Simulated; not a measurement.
**The first electron to leave Sn⁴⁺**

Sn⁴⁺ stands in [Kr] 4d10. From which sub-shell is an electron easiest to take? Each removal is a run of its own. The parent's configuration is the lowest that an earlier search found at this level.

Program: a radial shooting solver on a logarithmic mesh, Libxc functionals. Level of theory: Dirac Kohn-Sham, BLYP, spin-unpolarised, spherical densities, finite nucleus. These are calculated values, not measurements, unless marked.

1 further run of the same task is left out (set aside as unsound or not needed).

### Step 1. What is computed

| Quantity | Value |
| --- | --- |
| element | tin (Z = 50) |
| charge | +4 |
| electrons | 46 |
| configuration | [Kr] 4d10 |
| nuclear rms radius | 4.6519 fm |

A shell typed twice in an input gives the lower j, then the higher j.

### Step 2. The parent, Sn⁴⁺

From an earlier run at this level the parent has E = -6176.042096 hartree and these outer levels (eV):

```
level  occupation  energy (eV)
3p3/2           4      -727.76
3d3/2           4      -520.77
3d5/2           6      -512.08
4s1/2           2      -176.02
4p1/2           2      -137.05
4p3/2           4      -129.42
4d3/2           4      -68.154
4d5/2           6      -67.073
```

### Step 3. Remove 4d5/2: [Kr] 4d(3/2: 4, 5/2: 5)

Settings of this run:

```text
Z 50
configuration [Kr] 4d4 4d5
relativity Dirac
functional b88,lyp
spin unpolarised
j_filling energy
nucleus finite rms 4.6519 fm
c 137.035999084
```

### Step 4. Remove 4d3/2: [Kr] 4d(3/2: 3, 5/2: 6)

Settings, as their differences from step 3:

```diff
@@ -1,3 +1,3 @@
 Z 50
-configuration [Kr] 4d4 4d5
+configuration [Kr] 4d3 4d6
 relativity Dirac
```

### Step 5. Remove 4p3/2: [Ar] 3d10 4s2 4p(1/2: 2, 3/2: 3) 4d10

Settings, as their differences from step 4:

```diff
@@ -1,3 +1,3 @@
 Z 50
-configuration [Kr] 4d3 4d6
+configuration [Ar] 3d10 4s2 4p2 4p3 4d10
 relativity Dirac
```

### Step 6. Remove 4p1/2: [Ar] 3d10 4s2 4p(1/2: 1, 3/2: 4) 4d10

Settings, as their differences from step 5:

```diff
@@ -1,3 +1,3 @@
 Z 50
-configuration [Ar] 3d10 4s2 4p2 4p3 4d10
+configuration [Ar] 3d10 4s2 4p1 4p4 4d10
 relativity Dirac
```

### Step 7. Ion rearranged (move 4d5/2 to 5s1/2 after a removal): [Kr] 4d(3/2: 4, 5/2: 4) 5s1

Settings, as their differences from step 6:

```diff
@@ -1,3 +1,3 @@
 Z 50
-configuration [Ar] 3d10 4s2 4p1 4p4 4d10
+configuration [Kr] 4d4 4d4 5s1
 relativity Dirac
```

### Step 8. Ion rearranged (move 4d5/2 to 5p1/2 after a removal): [Kr] 4d(3/2: 4, 5/2: 4) 5p(1/2: 1, 3/2: 0)

Settings, as their differences from step 7:

```diff
@@ -1,3 +1,3 @@
 Z 50
-configuration [Kr] 4d4 4d4 5s1
+configuration [Kr] 4d4 4d4 5p1 5p0
 relativity Dirac
```

Before running it: what results should come out? Wanted: for each run, case; final configuration; Δ-SCF; −ε of the level emptied.

**Answer**, as computed:

```
                                                case                         final configuration  Δ-SCF (eV)  −ε of the level emptied (eV)
                                        remove 4d5/2                     [Kr] 4d(3/2: 4, 5/2: 5)      76.391                        67.073
                                        remove 4d3/2                     [Kr] 4d(3/2: 3, 5/2: 6)      77.540                        68.154
ion rearranged (move 4d5/2 to 5s1/2 after a removal)                 [Kr] 4d(3/2: 4, 5/2: 4) 5s1      103.80                             -
ion rearranged (move 4d5/2 to 5p1/2 after a removal)  [Kr] 4d(3/2: 4, 5/2: 4) 5p(1/2: 1, 3/2: 0)      114.48                             -
                                        remove 4p3/2       [Ar] 3d10 4s2 4p(1/2: 2, 3/2: 3) 4d10      139.86                        129.42
                                        remove 4p1/2       [Ar] 3d10 4s2 4p(1/2: 1, 3/2: 4) 4d10      147.70                        137.05
```

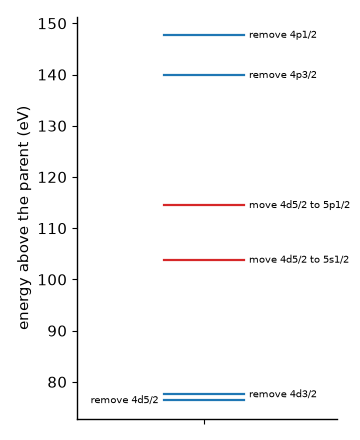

Cost of each removal (blue) and rearrangement (red).

In words: The 4d5/2 electron leaves first, at 76.391 eV; the next cheapest, 4d3/2, costs 77.540 eV. 4d5/2 is also the highest occupied level of the parent. NIST lists 77.03 eV (measured), between the same two configurations. Spin polarisation and multiplet splitting are left out, so open shells lie too high by an amount that depends on their filling.

**Sources of the measured values.**

From NIST: ionisation energy of Sn⁴⁺ 77.03 ± 0.04 eV.

Time and hardware: 7 timed runs behind this took 0.14 to 0.16 s of wall time each (median 0.14 s), on one thread (processor not recorded).
